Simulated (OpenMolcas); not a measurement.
## Run report: V²⁺, multiconfigurational calculation

V²⁺, among 6 point charges of −2.2 e at 1.91 Å, octahedron (Oh), whose field is part of the energies. Computed at this level: state-averaged CASSCF, active space 3 electrons in the shell 3d, basis ANO-RCC-VDZP, DKH2 scalar Hamiltonian, spin-orbit coupling by RASSI with atomic mean-field integrals (OpenMolcas).

## Results in brief

- outcome: converged
- energy of the lowest spin-free term: −954.82955 hartree
- energy of the lowest spin-orbit level: −954.82958 hartree
- largest spread among components of a term: 0.0 cm⁻¹
- hardware: 1 thread of Intel Xeon (Granite Rapids), 128 GiB of memory available, shared host
- wall time: 8.1 s

## Remarks

Without dynamic correlation the splittings between terms come out too large, often by 20 to 50 %. Limits: point charges lack covalency, field too small at true ligand charges.

## Input file
```
&GATEWAY
Coord
1

V 0.0 0.0 0.0
Basis=ANO-RCC-VDZP
Group=XYZ
NoMove
AngMom=0.0 0.0 0.0
AMFI
XField
3 Angstrom 0
1.910000 0.000000 0.000000 -2.200000
0.000000 1.910000 0.000000 -2.200000
0.000000 0.000000 1.910000 -2.200000
&SEWARD
&RASSCF
FileOrb=start.orb
Symmetry=1
Spin=4
nActEl=3 0 0
Inactive=3 6
Ras2=5 0
CIRoot=10 10 1
SDav=10
CIMx=300
Iter=120 100
PrWF=0.3
OrbListing=Nothing
MaxOrb=0
SupSym
1
10 4 5 6 7 8 11 12 13 14 15
0
>>> COPY $Project.JobIph JOB001
&RASSCF
FileOrb=start.orb
Symmetry=1
Spin=2
nActEl=3 0 0
Inactive=3 6
Ras2=5 0
CIRoot=40 40 1
SDav=40
CIMx=300
Iter=120 100
PrWF=0.3
OrbListing=Nothing
MaxOrb=0
SupSym
1
10 4 5 6 7 8 11 12 13 14 15
0
>>> COPY $Project.JobIph JOB002
&RASSI
NrOfJobIphs=2 10 40
1 2 3 4 5 6 7 8 9 10
1 2 3 4 5 6 7 8 9 10 11 12 13 14 15 16 17 18 19 20 21 22 23 24 25 26 27
28 29 30 31 32 33 34 35 36 37 38 39 40
IphNames
JOB001
JOB002
EJob
SpinOrbit
DIPRint=1.0
SOCoupling=1000.0
Subsets=2
Property=9
'ANGMOM' 1 'ANGMOM' 2 'ANGMOM' 3 'MLTPL  1' 1 'MLTPL  1' 2 'MLTPL  1' 3
'AMFI' 1 'AMFI' 2 'AMFI' 3
SOProperty=3
'ANGMOM' 1 'ANGMOM' 2 'ANGMOM' 3
```

The file start.orb holds starting orbitals from an earlier step. A driver script formed the levels outside the program, from RASSI's spin-orbit matrix and the active-space energies, averaged over the components of each term or state.

Command:
```bash
OMP_NUM_THREADS=1 MOLCAS_MEM=1689 MOLCAS_PROJECT=a pymolcas a.inp > a.log  # once for each step of the input, in one work folder
```

## Output (extracts)
```
--- SEWARD ---
Basis set label: V.ANO-RCC...5S4P2D1F.

      Electronic valence basis set:
      ------------------
      Associated Effective Charge  23.000000 au
      Associated Actual Charge     23.000000 au
      Nuclear Model: Point charge

      Shell  nPrim  nBasis  Cartesian Spherical Contaminant
         s      21       5        X
         p      15       4        X
         d      10       2                 X
         f       6       1                 X
                  Relativistic Douglas-Kroll-Hess integrals:
                    - DKH order of Hamiltonian: 2
                    - DKH order of Properties : 0
                  Atomic mean-field integrals
--- RASSCF ---
Wave function specifications:
      -----------------------------

      Number of closed shell electrons          18
      Number of electrons in active shells       3
      Max number of holes in RAS1 space          0
      Max nr of electrons in RAS3 space          0
      Number of inactive orbitals                9
      Number of active orbitals                  5
      Number of secondary orbitals              20
      Spin quantum number                      1.5
      State symmetry                             1
Orbital specifications:
      -----------------------

      Symmetry species                           1   2
                                                ag  au
      Frozen orbitals                            0   0
      Inactive orbitals                          3   6
      Active orbitals                            5   0
      RAS1 orbitals                              0   0
      RAS2 orbitals                              5   0
      RAS3 orbitals                              0   0
      Secondary orbitals                         7  13
      Deleted orbitals                           0   0
      Number of basis functions                 15  19
      Number of CSFs                            10
      Number of root(s) required                10
      Iter CI   SX   CI       RASSCF       Energy    max ROT     max BLB   max BLB  Level Ln srch  Step   QN
          iter iter root      energy       change     param      element    value   shift minimum  type update
 Nr of preliminary CI iterations:   1
        1   1    7    0  -954.70777430    0.00E+00  -1.83E-01*   5  11 2 -1.24E-01*  0.09   0.00    SX    NO
        2   1    7    0  -954.73939788   -3.16E-02*  9.16E-02    4  10 2  8.41E-02*  0.17   0.00    SX    NO
        3   1    7    0  -954.74479354   -5.40E-03* -4.37E-02    5  11 2 -5.71E-02*  0.09   0.00    SX    NO
        4   1    6    0  -954.74629500   -1.50E-03*  3.51E-02    4  10 2  3.76E-02*  0.13   0.00    SX    NO
        5   1    6    0  -954.74708794   -7.93E-04* -1.35E-02    5  11 2 -2.69E-02*  0.10   0.59    LS   YES
        6   1    5    0  -954.74778621   -6.98E-04* -8.39E-04    5  11 2 -2.09E-03*  0.11   1.06    QN   YES
        7   1    4    0  -954.74778931   -3.10E-06*  1.62E-04    5  11 2 -2.01E-04*  0.11   1.09    QN   YES
        8   1    4    0  -954.74778938   -7.29E-08*  4.24E-05    6   9 2  1.67E-05   0.11   1.17    QN   YES
        9   1    3    0  -954.74778938   -2.49E-09   1.86E-06    6  12 2  1.54E-06   0.11   1.03    QN   YES
      Convergence after  9 iterations
       10   1    3    0  -954.74778938   -7.16E-12   1.86E-06    6  12 2  1.37E-07   0.11   1.03    QN   YES
      Natural orbitals and occupation numbers for root  1
      sym 1:   1.000000   1.000000   0.000000   1.000000   0.000000
      Natural orbitals and occupation numbers for root  2
      sym 1:   1.000000   0.042025   0.042025   0.957975   0.957975
      Natural orbitals and occupation numbers for root  3
      sym 1:   1.000000   0.965453   0.965453   0.034547   0.034547
::    RASSCF root number  1 Total energy:   -954.82955198
::    RASSCF root number  2 Total energy:   -954.77977757
::    RASSCF root number  3 Total energy:   -954.77977757
::    RASSCF root number  4 Total energy:   -954.77977757
::    RASSCF root number  5 Total energy:   -954.74436199
::    RASSCF root number  6 Total energy:   -954.74436199
::    RASSCF root number  7 Total energy:   -954.74436199
::    RASSCF root number  8 Total energy:   -954.69197439
::    RASSCF root number  9 Total energy:   -954.69197439
::    RASSCF root number 10 Total energy:   -954.69197439
--- RASSCF ---
Wave function specifications:
      -----------------------------

      Number of closed shell electrons          18
      Number of electrons in active shells       3
      Max number of holes in RAS1 space          0
      Max nr of electrons in RAS3 space          0
      Number of inactive orbitals                9
      Number of active orbitals                  5
      Number of secondary orbitals              20
      Spin quantum number                      0.5
      State symmetry                             1
Orbital specifications:
      -----------------------

      Symmetry species                           1   2
                                                ag  au
      Frozen orbitals                            0   0
      Inactive orbitals                          3   6
      Active orbitals                            5   0
      RAS1 orbitals                              0   0
      RAS2 orbitals                              5   0
      RAS3 orbitals                              0   0
      Secondary orbitals                         7  13
      Deleted orbitals                           0   0
      Number of basis functions                 15  19
      Number of CSFs                            40
      Number of root(s) required                40
      Iter CI   SX   CI       RASSCF       Energy    max ROT     max BLB   max BLB  Level Ln srch  Step   QN
          iter iter root      energy       change     param      element    value   shift minimum  type update
 Nr of preliminary CI iterations:   1
        1   1    4    0  -954.65731754    0.00E+00  -2.84E-02    6  15 1  9.26E-03*  0.09   0.00    SX    NO
        2   1    6    0  -954.65812782   -8.10E-04* -1.88E-02    5  12 2 -2.34E-02*  0.06   0.00    SX    NO
        3   1    6    0  -954.65827076   -1.43E-04*  1.70E-02    5  12 2  1.47E-02*  0.08   0.00    SX    NO
        4   1    6    0  -954.65835926   -8.85E-05*  1.37E-02    5  12 2 -1.30E-02*  0.06   0.00    SX    NO
        5   1    6    0  -954.65841538   -5.61E-05*  6.05E-03    5  12 2  1.06E-02*  0.08   0.55    LS   YES
        6   1    4    0  -954.65853922   -1.24E-04* -1.99E-04    5  12 2  1.41E-04*  0.07   1.02    QN   YES
        7   1    3    0  -954.65853931   -8.85E-08* -1.25E-05    5  12 2 -2.44E-05   0.07   1.03    QN   YES
        8   1    3    0  -954.65853931   -7.90E-10  -1.48E-06    5  12 2 -5.42E-06   0.07   1.20    QN   YES
      Convergence after  8 iterations
        9   1    3    0  -954.65853931   -2.68E-11  -1.48E-06    5   9 2  7.21E-08   0.07   1.20    QN   YES
      Natural orbitals and occupation numbers for root  1
      sym 1:   1.008645   0.976666   0.009192   0.962051   0.043446
      Natural orbitals and occupation numbers for root  2
      sym 1:   0.956263   0.988242   0.043446   1.002857   0.009192
      Natural orbitals and occupation numbers for root  3
      sym 1:   0.997549   0.990444   0.032027   0.963394   0.016587
::    RASSCF root number  1 Total energy:   -954.76152313
::    RASSCF root number  2 Total energy:   -954.76152313
::    RASSCF root number  3 Total energy:   -954.75775010
::    RASSCF root number  4 Total energy:   -954.75775010
::    RASSCF root number  5 Total energy:   -954.75775010
::    RASSCF root number  6 Total energy:   -954.73344740
::    RASSCF root number  7 Total energy:   -954.73344740
::    RASSCF root number  8 Total energy:   -954.73344740
::    RASSCF root number  9 Total energy:   -954.72340256
::    RASSCF root number 10 Total energy:   -954.70717653
::    RASSCF root number 11 Total energy:   -954.70717653
::    RASSCF root number 12 Total energy:   -954.70717653
::    RASSCF root number 13 Total energy:   -954.70566570
::    RASSCF root number 14 Total energy:   -954.70566570
::    RASSCF root number 15 Total energy:   -954.70566570
::    RASSCF root number 16 Total energy:   -954.70129451
::    RASSCF root number 17 Total energy:   -954.70129451
::    RASSCF root number 18 Total energy:   -954.67713386
::    RASSCF root number 19 Total energy:   -954.67713386
::    RASSCF root number 20 Total energy:   -954.67713386
::    RASSCF root number 21 Total energy:   -954.64970132
::    RASSCF root number 22 Total energy:   -954.64970132
::    RASSCF root number 23 Total energy:   -954.64970132
::    RASSCF root number 24 Total energy:   -954.64308665
::    RASSCF root number 25 Total energy:   -954.64308665
::    RASSCF root number 26 Total energy:   -954.64308665
::    RASSCF root number 27 Total energy:   -954.64294923
::    RASSCF root number 28 Total energy:   -954.62366888
::    RASSCF root number 29 Total energy:   -954.62366888
::    RASSCF root number 30 Total energy:   -954.62366888
--- RASSI ---
SPIN-FREE ENERGIES:
  (Shifted by EMIN (a.u.) =       -954.8295519823)

 SF State       Relative EMIN(au)   Rel lowest level(eV)    D:o, cm**(-1)      L_eff

     1             0.0000000000        0.0000000000              0.0000         2.9
     2             0.0497744135        1.3544307910          10924.2211         2.9
     3             0.0497744135        1.3544307910          10924.2211         2.9
     4             0.0497744135        1.3544307910          10924.2211         2.9
    11             0.0680288546        1.8511594388          14930.6078         3.9
    12             0.0680288546        1.8511594388          14930.6078         3.9
    13             0.0718018800        1.9538286893          15758.6911         3.9
    14             0.0718018800        1.9538286893          15758.6911         3.9
    15             0.0718018800        1.9538286893          15758.6911         3.9
     5             0.0851899922        2.3181377822          18697.0421         2.5
     6             0.0851899922        2.3181377822          18697.0421         2.5
     7             0.0851899922        2.3181377822          18697.0421         2.5
    16             0.0961045865        2.6151390226          21092.5187         3.5
    17             0.0961045865        2.6151390226          21092.5187         3.5
    18             0.0961045865        2.6151390226          21092.5187         3.5
    19             0.1061494224        2.8884729329          23297.1054         3.9
    20             0.1223754508        3.3300056579          26858.3069         3.9
    21             0.1223754508        3.3300056579          26858.3069         3.9
    22             0.1223754508        3.3300056579          26858.3069         3.9
    23             0.1238862797        3.3711174077          27189.8956         4.3
    24             0.1238862797        3.3711174077          27189.8956         4.3
    25             0.1238862797        3.3711174077          27189.8956         4.3
    26             0.1282574683        3.4900635082          28149.2606         3.7
    27             0.1282574683        3.4900635082          28149.2606         3.7
    10             0.1375775952        3.7436770808          30194.7920         1.7
     8             0.1375775952        3.7436770808          30194.7920         1.7
     9             0.1375775952        3.7436770808          30194.7920         1.7
    28             0.1524181214        4.1475083721          33451.9110         3.5
    29             0.1524181214        4.1475083721          33451.9110         3.5
    30             0.1524181214        4.1475083721          33451.9110         3.5
    31             0.1798506630        4.8939858574          39472.6580         2.7
    32             0.1798506630        4.8939858574          39472.6580         2.7
    33             0.1798506630        4.8939858574          39472.6580         2.7
    34             0.1864653320        5.0739801708          40924.4100         4.6
    35             0.1864653320        5.0739801708          40924.4100         4.6
    36             0.1864653320        5.0739801708          40924.4100         4.6
    37             0.1866027512        5.0777195387          40954.5700         3.0
    38             0.2058831058        5.6023647148          45186.1188         3.5
    39             0.2058831058        5.6023647148          45186.1188         3.5
    40             0.2058831058        5.6023647148          45186.1188         3.5
Eigenvalues of complex Hamiltonian:
   -----------------------------------
  (Shifted by EMIN (a.u.) =       -954.8295519823)

 SO State       Relative EMIN(au)   Rel lowest level(eV)    D:o, cm**(-1)     J-value

     1            -0.0000319079        0.0000000000              0.0000         2.7
     2            -0.0000319079        0.0000000000              0.0000         2.7
     3            -0.0000319079        0.0000000000              0.0000         2.7
     4            -0.0000319079        0.0000000000              0.0000         2.7
     5             0.0494901212        1.3475630604          10868.8291         2.5
     6             0.0494901212        1.3475630604          10868.8291         2.5
     7             0.0496493713        1.3518964775          10903.7804         2.5
     8             0.0496493713        1.3518964775          10903.7804         2.5
     9             0.0496493713        1.3518964775          10903.7804         2.7
    10             0.0496493713        1.3518964775          10903.7804         2.7
    11             0.0498640648        1.3577385843          10950.9002         3.1
    12             0.0498640648        1.3577385843          10950.9002         3.1
    13             0.0498640648        1.3577385843          10950.9002         2.6
    14             0.0498640648        1.3577385843          10950.9002         2.6
    15             0.0499169371        1.3591773127          10962.5043         2.9
    16             0.0499169371        1.3591773127          10962.5043         2.9
    17             0.0680384550        1.8522889361          14939.7178         2.8
    18             0.0680384550        1.8522889361          14939.7178         2.8
    19             0.0680384550        1.8522889361          14939.7178         3.4
    20             0.0680384550        1.8522889361          14939.7178         3.4
    21             0.0716388128        1.9502596642          15729.9050         3.1
    22             0.0716388128        1.9502596642          15729.9050         3.1
    23             0.0716388128        1.9502596642          15729.9050         3.5
    24             0.0716388128        1.9502596642          15729.9050         3.5
    25             0.0719833647        1.9596353966          15805.5254         3.0
    26             0.0719833647        1.9596353966          15805.5254         3.0
    27             0.0848032636        2.3084826183          18619.1680         2.2
    28             0.0848032636        2.3084826183          18619.1680         2.2
    29             0.0848547059        2.3098824349          18630.4583         2.1
    30             0.0848547059        2.3098824349          18630.4583         2.3
    31             0.0848547059        2.3098824349          18630.4583         2.3
    32             0.0848547059        2.3098824349          18630.4583         2.1
    33             0.0854473048        2.3260078712          18760.5187         2.3
    34             0.0854473048        2.3260078712          18760.5187         2.3
    35             0.0854473048        2.3260078712          18760.5187         2.9
    36             0.0854473048        2.3260078712          18760.5187         2.9
    37             0.0856974345        2.3328142487          18815.4158         2.8
    38             0.0856974345        2.3328142487          18815.4158         2.8
    39             0.0959812604        2.6126514054          21072.4547         2.7
    40             0.0959812604        2.6126514054          21072.4547         2.7
    41             0.0959812604        2.6126514054          21072.4547         2.8
Weights of the five most important spin-orbit-free states for each spin-orbit state.

 SO State  Total energy (au)           Spin-free states, spin, and weights
 -------------------------------------------------------------------------------------------------------
    1        -0.000032       1 1.5  0.9995    2 1.5  0.0002    4 1.5  0.0002    3 1.5  0.0001   18 0.5  0.0000
    2        -0.000032       1 1.5  0.9995    2 1.5  0.0002    3 1.5  0.0001    4 1.5  0.0001   16 0.5  0.0000
    3        -0.000032       1 1.5  0.9995    2 1.5  0.0001    4 1.5  0.0001    3 1.5  0.0001   18 0.5  0.0000
    4        -0.000032       1 1.5  0.9995    3 1.5  0.0002    4 1.5  0.0001    2 1.5  0.0001   17 0.5  0.0000
    5         0.049490       3 1.5  0.3333    4 1.5  0.3333    2 1.5  0.3333    7 1.5  0.0000    6 1.5  0.0000
    6         0.049490       4 1.5  0.3333    2 1.5  0.3333    3 1.5  0.3333    6 1.5  0.0000    5 1.5  0.0000
    7         0.049649       4 1.5  0.5580    2 1.5  0.2310    3 1.5  0.2096   12 0.5  0.0004    1 1.5  0.0004
    8         0.049649       4 1.5  0.5553    2 1.5  0.2248    3 1.5  0.2185   12 0.5  0.0004    1 1.5  0.0004
    9         0.049649       3 1.5  0.4559    2 1.5  0.4321    4 1.5  0.1106   11 0.5  0.0004    1 1.5  0.0004
   10         0.049649       3 1.5  0.4475    2 1.5  0.4436    4 1.5  0.1075   11 0.5  0.0004    1 1.5  0.0004
   11         0.049864       4 1.5  0.5550    3 1.5  0.2214    2 1.5  0.2205   11 0.5  0.0021    5 1.5  0.0002
   12         0.049864       4 1.5  0.5529    2 1.5  0.2478    3 1.5  0.1962   11 0.5  0.0022    6 1.5  0.0002
```

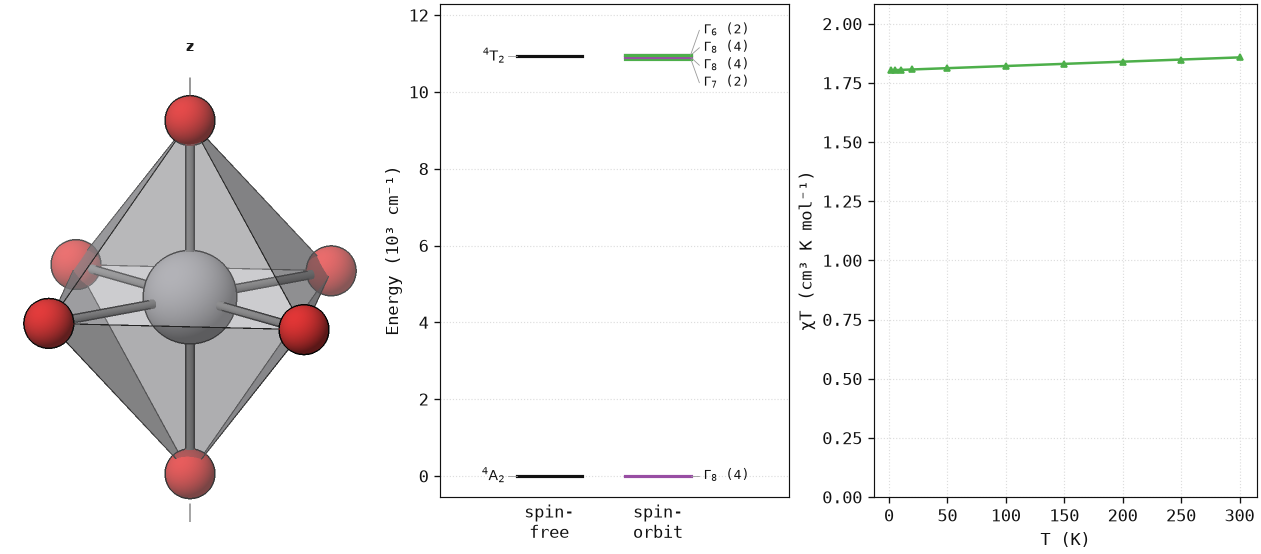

Fig. 1: V²⁺ (3d³) among 6 point charges of −2.2 e at 1.91 Å, arranged as: octahedron (Oh), with its levels and susceptibility. Labels give the representation in O, Td, D4 or D3 as the site allows (double group for half-integer spin) where it could be assigned and, in brackets, the degeneracy; spin-free states, where drawn, share the zero of the spin-orbit levels. Powder susceptibility by Van Vleck's formula. The ground level is Γ₈, 4-fold degenerate, 100 % from states of spin multiplicity 4. The next level lies at 10,900 cm⁻¹ (Γ₇). The lowest spin-free state is ⁴A₂, from the free-ion F term; of the same spin there follows at 10,900 cm⁻¹ (⁴T₂) above it. χT is 1.80 cm³ K mol⁻¹ at 2 K and 1.86 at 300 K, an effective moment of 3.86 μB.
